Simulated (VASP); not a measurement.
**Molecular dynamics, with input and output: BAsO4 (part 1 of 9)**

The run: molecular dynamics of BAsO4 (P1, 24 atoms in the cell). Method and program: Kohn-Sham DFT of a periodic cell, LDA, VASP PAW LDA potentials, recommended, release 54, no spin polarisation (VASP 6.6.1).

The structure derives from an entry of the Crystallography Open Database. It belongs to a series of runs on one base structure; here: cell strained at random at fixed volume.

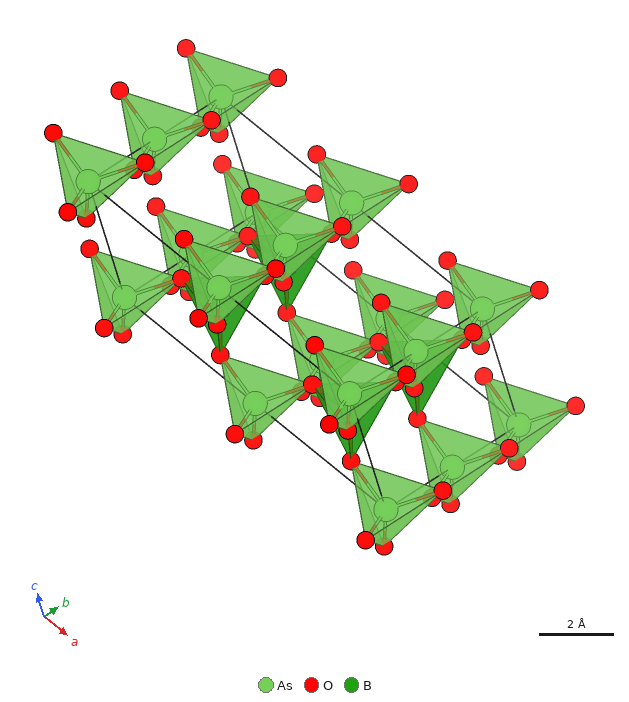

**Figure 1.** The starting structure (polyhedral view of the cell of the calculation, seen slightly off an axis; polyhedra are completed across the faces of the cell).

INCAR:
```
PREC = Normal
ENCUT = 420
EDIFF = 1E-5
ISMEAR = 0
SIGMA = 0.05
LREAL = Auto
LASPH = T
NELM = 100
ALGO = Fast
ISIF = 2
LWAVE = F
LCHARG = F
GGA = CA
IBRION = 0
NSW = 40
POTIM = 2
TEBEG = 500
TEEND = 500
ISYM = 0
NELMIN = 4
RANDOM_SEED = 415631 0 0
MDALGO = 1
ANDERSEN_PROB = 0.1
```

KPOINTS:
```
Automatic mesh
0
Gamma
  2 2 3
```

POSCAR:
```
BAsO4
9.189
   -0.482302100337      0.485560126238      0.729115246490
    0.477262596583     -0.492970072913      0.730670149091
    0.245028838829      0.250362716291     -0.366988029165
As O B
4 16 4
Direct
    0.0000000000      0.0000000000      0.0000000000
    0.0000000000      0.5000000000      0.0000000000
    0.5000000000      0.0000000000      0.0000000000
    0.5000000000      0.5000000000      0.0000000000
    0.0100000000      0.3000000000      0.9000000000
    0.0100000000      0.8000000000      0.9000000000
    0.5100000000      0.3000000000      0.9000000000
    0.5100000000      0.8000000000      0.9000000000
    0.4400000000      0.4900000000      0.5800000000
    0.4400000000      0.9900000000      0.5800000000
    0.9400000000      0.4900000000      0.5800000000
    0.9400000000      0.9900000000      0.5800000000
    0.3500000000      0.0600000000      0.1000000000
    0.3500000000      0.5600000000      0.1000000000
    0.8500000000      0.0600000000      0.1000000000
    0.8500000000      0.5600000000      0.1000000000
    0.2000000000      0.1500000000      0.4200000000
    0.2000000000      0.6500000000      0.4200000000
    0.7000000000      0.1500000000      0.4200000000
    0.7000000000      0.6500000000      0.4200000000
    0.3750000000      0.1250000000      0.5000000000
    0.3750000000      0.6250000000      0.5000000000
    0.8750000000      0.1250000000      0.5000000000
    0.8750000000      0.6250000000      0.5000000000
```

Run on 1 thread of AMD EPYC (Zen 3), 192 GiB of memory available, shared host.

Launched with:
```bash
cat potpaw_LDA.54/As/POTCAR potpaw_LDA.54/O/POTCAR potpaw_LDA.54/B/POTCAR > POTCAR
mpirun -np 1 vasp_std > vasp.out
```

OSZICAR:
```
N       E                     dE             d eps       ncg     rms          rms(c)
DAV:   1     0.770062774378E+03    0.77006E+03   -0.62196E+04  1232   0.133E+03
DAV:   2    -0.151897655029E+03   -0.92196E+03   -0.90227E+03  1536   0.333E+02
DAV:   3    -0.203901546263E+03   -0.52004E+02   -0.51635E+02  1440   0.869E+01
DAV:   4    -0.204792726767E+03   -0.89118E+00   -0.88769E+00  1520   0.117E+01
DAV:   5    -0.204810044965E+03   -0.17318E-01   -0.17292E-01  1440   0.155E+00    0.327E+01
RMM:   6    -0.183141578832E+03    0.21668E+02   -0.76979E+01  1232   0.285E+01    0.113E+01
RMM:   7    -0.183136491469E+03    0.50874E-02   -0.10185E+01  1232   0.928E+00    0.615E+00
RMM:   8    -0.182855817046E+03    0.28067E+00   -0.13380E+00  1232   0.469E+00    0.877E-01
RMM:   9    -0.182880143964E+03   -0.24327E-01   -0.39964E-01  1455   0.157E+00    0.402E-01
RMM:  10    -0.182882780980E+03   -0.26370E-02   -0.26767E-02  1317   0.495E-01    0.418E-01
RMM:  11    -0.182883880955E+03   -0.11000E-02   -0.12949E-02  1232   0.339E-01    0.397E-01
RMM:  12    -0.182884033024E+03   -0.15207E-03   -0.15596E-02  1238   0.419E-01    0.499E-01
RMM:  13    -0.182880739067E+03    0.32940E-02   -0.24132E-03  1232   0.167E-01    0.377E-01
RMM:  14    -0.182878319902E+03    0.24192E-02   -0.45573E-03  1232   0.192E-01    0.210E-01
RMM:  15    -0.182878222181E+03    0.97721E-04   -0.56537E-04  1265   0.771E-02    0.181E-01
RMM:  16    -0.182878120675E+03    0.10151E-03   -0.21634E-04  1174   0.400E-02    0.152E-01
RMM:  17    -0.182877729069E+03    0.39161E-03   -0.27497E-03  1705   0.142E-01    0.268E-02
RMM:  18    -0.182877713980E+03    0.15088E-04   -0.14490E-04  1212   0.417E-02    0.107E-02
RMM:  19    -0.182877716448E+03   -0.24681E-05   -0.10936E-05   722   0.119E-02
      1 T=   533. E= -.18129199E+03 F= -.18287772E+03 E0= -.18287772E+03  EK= 0.15857E+01 SP= 0.00E+00 SK= 0.00E+00
       N       E                     dE             d eps       ncg     rms          rms(c)
DAV:   1    -0.183044377879E+03   -0.16666E+00   -0.33307E+01  1312   0.251E+01    0.123E+00
RMM:   2    -0.183105601734E+03   -0.61224E-01   -0.75734E-01  1232   0.357E+00    0.568E-01
RMM:   3    -0.183106032680E+03   -0.43095E-03   -0.76532E-02  1238   0.115E+00    0.330E-01
RMM:   4    -0.183104875680E+03    0.11570E-02   -0.18386E-02  1232   0.510E-01    0.845E-02
RMM:   5    -0.183105131834E+03   -0.25615E-03   -0.39403E-03  1399   0.199E-01    0.383E-02
RMM:   6    -0.183105138637E+03   -0.68033E-05   -0.37980E-04  1283   0.721E-02    0.133E-02
RMM:   7    -0.183105145108E+03   -0.64701E-05   -0.93607E-05  1100   0.322E-02
      2 T=   496. E= -.18163116E+03 F= -.18310515E+03 E0= -.18310515E+03  EK= 0.14740E+01 SP= 0.00E+00 SK= 0.00E+00
       N       E                     dE             d eps       ncg     rms          rms(c)
DAV:   1    -0.183175189014E+03   -0.70050E-01   -0.12334E+01  1312   0.156E+01    0.736E-01
RMM:   2    -0.183206253962E+03   -0.31065E-01   -0.37309E-01  1232   0.251E+00    0.356E-01
RMM:   3    -0.183206777339E+03   -0.52338E-03   -0.32619E-02  1243   0.756E-01    0.227E-01
RMM:   4    -0.183206378732E+03    0.39861E-03   -0.89910E-03  1234   0.337E-01    0.652E-02
RMM:   5    -0.183206512933E+03   -0.13420E-03   -0.20021E-03  1405   0.136E-01    0.379E-02
RMM:   6    -0.183206511647E+03    0.12859E-05   -0.22525E-04  1252   0.541E-02    0.139E-02
RMM:   7    -0.183206513430E+03   -0.17830E-05   -0.51169E-05   931   0.236E-02
      3 T=   475. E= -.18179443E+03 F= -.18320651E+03 E0= -.18320651E+03  EK= 0.14121E+01 SP= 0.00E+00 SK= 0.00E+00
       N       E                     dE             d eps       ncg     rms          rms(c)
DAV:   1    -0.183152744835E+03    0.53767E-01   -0.10256E+01  1334   0.145E+01    0.658E-01
RMM:   2    -0.183180706533E+03   -0.27962E-01   -0.32128E-01  1232   0.235E+00    0.305E-01
RMM:   3    -0.183181304397E+03   -0.59786E-03   -0.27384E-02  1236   0.706E-01    0.207E-01
RMM:   4    -0.183180799943E+03    0.50445E-03   -0.69448E-03  1232   0.305E-01    0.556E-02
RMM:   5    -0.183180910947E+03   -0.11100E-03   -0.16769E-03  1422   0.124E-01    0.287E-02
RMM:   6    -0.183180909911E+03    0.10359E-05   -0.15360E-04  1257   0.458E-02    0.107E-02
RMM:   7    -0.183180911599E+03   -0.16879E-05   -0.36970E-05   858   0.206E-02
      4 T=   451. E= -.18184010E+03 F= -.18318091E+03 E0= -.18318091E+03  EK= 0.13408E+01 SP= 0.00E+00 SK= 0.00E+00
       N       E                     dE             d eps       ncg     rms          rms(c)
DAV:   1    -0.183079810778E+03    0.10110E+00   -0.41203E+00  1312   0.961E+00    0.459E-01
RMM:   2    -0.183094681552E+03   -0.14871E-01   -0.17190E-01  1232   0.172E+00    0.246E-01
RMM:   3    -0.183094627619E+03    0.53933E-04   -0.12835E-02  1236   0.489E-01    0.161E-01
RMM:   4    -0.183094400628E+03    0.22699E-03   -0.39055E-03  1233   0.220E-01    0.396E-02
RMM:   5    -0.183094461907E+03   -0.61279E-04   -0.87247E-04  1401   0.863E-02    0.245E-02
RMM:   6    -0.183094463024E+03   -0.11171E-05   -0.10108E-04  1161   0.335E-02    0.894E-03
RMM:   7    -0.183094463751E+03   -0.72682E-06   -0.20291E-05   760   0.147E-02
      5 T=   388. E= -.18194170E+03 F= -.18309446E+03 E0= -.18309446E+03  EK= 0.11528E+01 SP= 0.00E+00 SK= 0.00E+00
       N       E                     dE             d eps       ncg     rms          rms(c)
DAV:   1    -0.182991372105E+03    0.10309E+00   -0.28008E+00  1368   0.834E+00    0.503E-01
RMM:   2    -0.183006556428E+03   -0.15184E-01   -0.18608E-01  1232   0.177E+00    0.266E-01
RMM:   3    -0.183006329966E+03    0.22646E-03   -0.14293E-02  1239   0.509E-01    0.172E-01
RMM:   4    -0.183005955856E+03    0.37411E-03   -0.42282E-03  1237   0.226E-01    0.512E-02
RMM:   5    -0.183006000251E+03   -0.44394E-04   -0.10335E-03  1414   0.956E-02    0.248E-02
RMM:   6    -0.183005999681E+03    0.56935E-06   -0.10899E-04  1190   0.366E-02    0.116E-02
RMM:   7    -0.183006000360E+03   -0.67844E-06   -0.27616E-05   824   0.180E-02
      6 T=   399. E= -.18181924E+03 F= -.18300600E+03 E0= -.18300600E+03  EK= 0.11868E+01 SP= 0.00E+00 SK= 0.00E+00
       N       E                     dE             d eps       ncg     rms          rms(c)
DAV:   1    -0.182912043771E+03    0.93956E-01   -0.36048E+00  1526   0.941E+00    0.483E-01
RMM:   2    -0.182929979473E+03   -0.17936E-01   -0.20101E-01  1232   0.186E+00    0.237E-01
RMM:   3    -0.182930006037E+03   -0.26564E-04   -0.13534E-02  1233   0.517E-01    0.165E-01
RMM:   4    -0.182929616634E+03    0.38940E-03   -0.39940E-03  1232   0.233E-01    0.453E-02
RMM:   5    -0.182929652476E+03   -0.35842E-04   -0.73685E-04  1380   0.884E-02    0.240E-02
RMM:   6    -0.182929654735E+03   -0.22590E-05   -0.99348E-05  1187   0.349E-02
      7 T=   372. E= -.18182346E+03 F= -.18292965E+03 E0= -.18292965E+03  EK= 0.11062E+01 SP= 0.00E+00 SK= 0.00E+00
       N       E                     dE             d eps       ncg     rms          rms(c)
DAV:   1    -0.182853489277E+03    0.76163E-01   -0.47592E+00  1292   0.103E+01    0.502E-01
RMM:   2    -0.182871891776E+03   -0.18402E-01   -0.20576E-01  1232   0.187E+00    0.253E-01
RMM:   3    -0.182872165708E+03   -0.27393E-03   -0.15406E-02  1234   0.541E-01    0.169E-01
RMM:   4    -0.182871781246E+03    0.38446E-03   -0.38948E-03  1233   0.234E-01    0.489E-02
RMM:   5    -0.182871808213E+03   -0.26967E-04   -0.82150E-04  1379   0.908E-02    0.240E-02
RMM:   6    -0.182871806548E+03    0.16654E-05   -0.10571E-04  1186   0.367E-02    0.975E-03
RMM:   7    -0.182871807104E+03   -0.55674E-06   -0.25414E-05   795   0.169E-02
      8 T=   383. E= -.18173459E+03 F= -.18287181E+03 E0= -.18287181E+03  EK= 0.11372E+01 SP= 0.00E+00 SK= 0.00E+00
       N       E                     dE             d eps       ncg     rms          rms(c)
DAV:   1    -0.182815081720E+03    0.56725E-01   -0.22119E+00  1374   0.808E+00    0.481E-01
RMM:   2    -0.182832829319E+03   -0.17748E-01   -0.20406E-01  1232   0.187E+00    0.263E-01
RMM:   3    -0.182832752000E+03    0.77319E-04   -0.13755E-02  1233   0.517E-01    0.187E-01
RMM:   4    -0.182832253154E+03    0.49885E-03   -0.39473E-03  1232   0.234E-01    0.575E-02
RMM:   5    -0.182832262217E+03   -0.90626E-05   -0.72340E-04  1345   0.907E-02    0.254E-02
RMM:   6    -0.182832265478E+03   -0.32612E-05   -0.11914E-04  1253   0.369E-02    0.120E-02
RMM:   7    -0.182832265407E+03    0.70404E-07   -0.22337E-05   752   0.168E-02
      9 T=   347. E= -.18180132E+03 F= -.18283227E+03 E0= -.18283227E+03  EK= 0.10309E+01 SP= 0.00E+00 SK= 0.00E+00
       N       E                     dE             d eps       ncg     rms          rms(c)
DAV:   1    -0.182788361994E+03    0.43903E-01   -0.10644E+01  1242   0.146E+01    0.712E-01
RMM:   2    -0.182815058932E+03   -0.26697E-01   -0.31344E-01  1232   0.233E+00    0.345E-01
RMM:   3    -0.182815087732E+03   -0.28800E-04   -0.24325E-02  1232   0.686E-01    0.224E-01
RMM:   4    -0.182814336443E+03    0.75129E-03   -0.71341E-03  1232   0.320E-01    0.599E-02
RMM:   5    -0.182814381808E+03   -0.45365E-04   -0.12081E-03  1358   0.118E-01    0.314E-02
RMM:   6    -0.182814381584E+03    0.22377E-06   -0.16735E-04  1260   0.469E-02    0.117E-02
RMM:   7    -0.182814383247E+03   -0.16628E-05   -0.37130E-05   859   0.204E-02
     10 T=   346. E= -.18178687E+03 F= -.18281438E+03 E0= -.18281438E+03  EK= 0.10275E+01 SP= 0.00E+00 SK= 0.00E+00
       N       E                     dE             d eps       ncg     rms          rms(c)
DAV:   1    -0.182775257049E+03    0.39125E-01   -0.38794E+00  1282   0.954E+00    0.471E-01
RMM:   2    -0.182791942536E+03   -0.16685E-01   -0.19214E-01  1232   0.182E+00    0.215E-01
RMM:   3    -0.182792171839E+03   -0.22930E-03   -0.13836E-02  1232   0.518E-01    0.155E-01
RMM:   4    -0.182791870624E+03    0.30121E-03   -0.35984E-03  1232   0.220E-01    0.526E-02
RMM:   5    -0.182791899484E+03   -0.28860E-04   -0.75299E-04  1377   0.886E-02    0.249E-02
RMM:   6    -0.182791899841E+03   -0.35791E-06   -0.89322E-05  1128   0.342E-02
     11 T=   338. E= -.18178608E+03 F= -.18279190E+03 E0= -.18279190E+03  EK= 0.10058E+01 SP= 0.00E+00 SK= 0.00E+00
       N       E                     dE             d eps       ncg     rms          rms(c)
DAV:   1    -0.182747353686E+03    0.44546E-01   -0.43144E+00  1324   0.102E+01    0.498E-01
RMM:   2    -0.182766889030E+03   -0.19535E-01   -0.22022E-01  1232   0.194E+00    0.237E-01
RMM:   3    -0.182767270915E+03   -0.38189E-03   -0.16425E-02  1234   0.562E-01    0.170E-01
RMM:   4    -0.182766860400E+03    0.41051E-03   -0.38219E-03  1232   0.232E-01    0.495E-02
RMM:   5    -0.182766894879E+03   -0.34479E-04   -0.83179E-04  1390   0.948E-02    0.217E-02
RMM:   6    -0.182766897136E+03   -0.22571E-05   -0.99734E-05  1163   0.358E-02
     12 T=   337. E= -.18176563E+03 F= -.18276690E+03 E0= -.18276690E+03  EK= 0.10013E+01 SP= 0.00E+00 SK= 0.00E+00
       N       E                     dE             d eps       ncg     rms          rms(c)
DAV:   1    -0.182680674646E+03    0.86220E-01   -0.11203E+01  1264   0.150E+01    0.739E-01
RMM:   2    -0.182709489330E+03   -0.28815E-01   -0.34347E-01  1232   0.241E+00    0.362E-01
RMM:   3    -0.182709689909E+03   -0.20058E-03   -0.28878E-02  1236   0.728E-01    0.225E-01
RMM:   4    -0.182709125996E+03    0.56391E-03   -0.72919E-03  1232   0.321E-01    0.583E-02
RMM:   5    -0.182709232850E+03   -0.10685E-03   -0.15793E-03  1395   0.124E-01    0.285E-02
RMM:   6    -0.182709233640E+03   -0.79054E-06   -0.14802E-04  1259   0.458E-02    0.126E-02
RMM:   7    -0.182709234803E+03   -0.11622E-05   -0.35991E-05   850   0.210E-02
     13 T=   344. E= -.18168582E+03 F= -.18270923E+03 E0= -.18270923E+03  EK= 0.10234E+01 SP= 0.00E+00 SK= 0.00E+00
       N       E                     dE             d eps       ncg     rms          rms(c)
DAV:   1    -0.182545964257E+03    0.16327E+00   -0.12496E+01  1242   0.159E+01    0.956E-01
RMM:   2    -0.182578665196E+03   -0.32701E-01   -0.41704E-01  1232   0.264E+00    0.406E-01
RMM:   3    -0.182578089796E+03    0.57540E-03   -0.36836E-02  1234   0.807E-01    0.248E-01
RMM:   4    -0.182577484119E+03    0.60568E-03   -0.10068E-02  1233   0.370E-01    0.774E-02
RMM:   5    -0.182577539673E+03   -0.55554E-04   -0.15765E-03  1345   0.139E-01    0.408E-02
RMM:   6    -0.182577539124E+03    0.54891E-06   -0.24701E-04  1300   0.554E-02    0.149E-02
RMM:   7    -0.182577541041E+03   -0.19170E-05   -0.50142E-05   945   0.246E-02
     14 T=   364. E= -.18149549E+03 F= -.18257754E+03 E0= -.18257754E+03  EK= 0.10821E+01 SP= 0.00E+00 SK= 0.00E+00
       N       E                     dE             d eps       ncg     rms          rms(c)
DAV:   1    -0.182426105626E+03    0.15143E+00   -0.50559E+00  1312   0.109E+01    0.554E-01
RMM:   2    -0.182448684268E+03   -0.22579E-01   -0.25338E-01  1232   0.207E+00    0.280E-01
RMM:   3    -0.182449335602E+03   -0.65133E-03   -0.19474E-02  1240   0.596E-01    0.203E-01
RMM:   4    -0.182448932513E+03    0.40309E-03   -0.45037E-03  1232   0.255E-01    0.605E-02
RMM:   5    -0.182448966560E+03   -0.34047E-04   -0.97725E-04  1399   0.102E-01    0.267E-02
RMM:   6    -0.182448967042E+03   -0.48202E-06   -0.12953E-04  1213   0.414E-02    0.990E-03
RMM:   7    -0.182448968293E+03   -0.12512E-05   -0.27682E-05   819   0.179E-02
     15 T=   345. E= -.18142375E+03 F= -.18244897E+03 E0= -.18244897E+03  EK= 0.10252E+01 SP= 0.00E+00 SK= 0.00E+00
       N       E                     dE             d eps       ncg     rms          rms(c)
DAV:   1    -0.182371249318E+03    0.77718E-01   -0.26815E+00  1392   0.843E+00    0.463E-01
RMM:   2    -0.182388512933E+03   -0.17264E-01   -0.19431E-01  1232   0.181E+00    0.250E-01
RMM:   3    -0.182388802499E+03   -0.28957E-03   -0.13322E-02  1234   0.505E-01    0.185E-01
RMM:   4    -0.182388428231E+03    0.37427E-03   -0.32873E-03  1233   0.217E-01    0.515E-02
RMM:   5    -0.182388454246E+03   -0.26016E-04   -0.68586E-04  1387   0.847E-02    0.228E-02
RMM:   6    -0.182388455698E+03   -0.14521E-05   -0.82865E-05  1094   0.331E-02
     16 T=   318. E= -.18144233E+03 F= -.18238846E+03 E0= -.18238846E+03  EK= 0.94613E+00 SP= 0.00E+00 SK= 0.00E+00
       N       E                     dE             d eps       ncg     rms          rms(c)
DAV:   1    -0.182534701581E+03   -0.14625E+00   -0.15223E+01  1257   0.170E+01    0.869E-01
RMM:   2    -0.182564727911E+03   -0.30026E-01   -0.40617E-01  1232   0.261E+00    0.412E-01
RMM:   3    -0.182564309028E+03    0.41888E-03   -0.36147E-02  1234   0.809E-01    0.260E-01
RMM:   4    -0.182563397289E+03    0.91174E-03   -0.10360E-02  1232   0.370E-01    0.719E-02
RMM:   5    -0.182563492696E+03   -0.95407E-04   -0.19096E-03  1370   0.143E-01    0.366E-02
RMM:   6    -0.182563486923E+03    0.57728E-05   -0.21697E-04  1278   0.537E-02    0.147E-02
RMM:   7    -0.182563487607E+03   -0.68319E-06   -0.51411E-05   981   0.246E-02
     17 T=   416. E= -.18132697E+03 F= -.18256349E+03 E0= -.18256349E+03  EK= 0.12365E+01 SP= 0.00E+00 SK= 0.00E+00
       N       E                     dE             d eps       ncg     rms          rms(c)
DAV:   1    -0.182737655364E+03   -0.17417E+00   -0.71646E+00  1292   0.123E+01    0.621E-01
RMM:   2    -0.182760642813E+03   -0.22987E-01   -0.28423E-01  1232   0.220E+00    0.309E-01
RMM:   3    -0.182760882192E+03   -0.23938E-03   -0.22048E-02  1232   0.636E-01    0.216E-01
RMM:   4    -0.182760314009E+03    0.56818E-03   -0.58504E-03  1233   0.283E-01    0.677E-02
RMM:   5    -0.182760353505E+03   -0.39496E-04   -0.11859E-03  1372   0.112E-01    0.310E-02
RMM:   6    -0.182760355006E+03   -0.15008E-05   -0.15759E-04  1245   0.436E-02    0.151E-02
RMM:   7    -0.182760354198E+03    0.80750E-06   -0.35670E-05   861   0.210E-02
     18 T=   495. E= -.18128919E+03 F= -.18276035E+03 E0= -.18276035E+03  EK= 0.14712E+01 SP= 0.00E+00 SK= 0.00E+00
       N       E                     dE             d eps       ncg     rms          rms(c)
DAV:   1    -0.182900897389E+03   -0.14054E+00   -0.17480E+00  1368   0.787E+00    0.431E-01
RMM:   2    -0.182920958736E+03   -0.20061E-01   -0.22470E-01  1232   0.195E+00    0.243E-01
RMM:   3    -0.182921036548E+03   -0.77812E-04   -0.14274E-02  1233   0.519E-01    0.182E-01
RMM:   4    -0.182920609007E+03    0.42754E-03   -0.37354E-03  1232   0.224E-01    0.655E-02
RMM:   5    -0.182920602535E+03    0.64720E-05   -0.73882E-04  1357   0.871E-02    0.339E-02
RMM:   6    -0.182920597175E+03    0.53594E-05   -0.12524E-04  1195   0.389E-02    0.123E-02
RMM:   7    -0.182920597386E+03   -0.21039E-06   -0.30646E-05   825   0.182E-02
```

The LDA dynamics run behind this (24 atoms in its input) took 49 min of wall time on one MPI rank of AMD EPYC 7R43 (Zen 3). The machine was shared with other jobs.
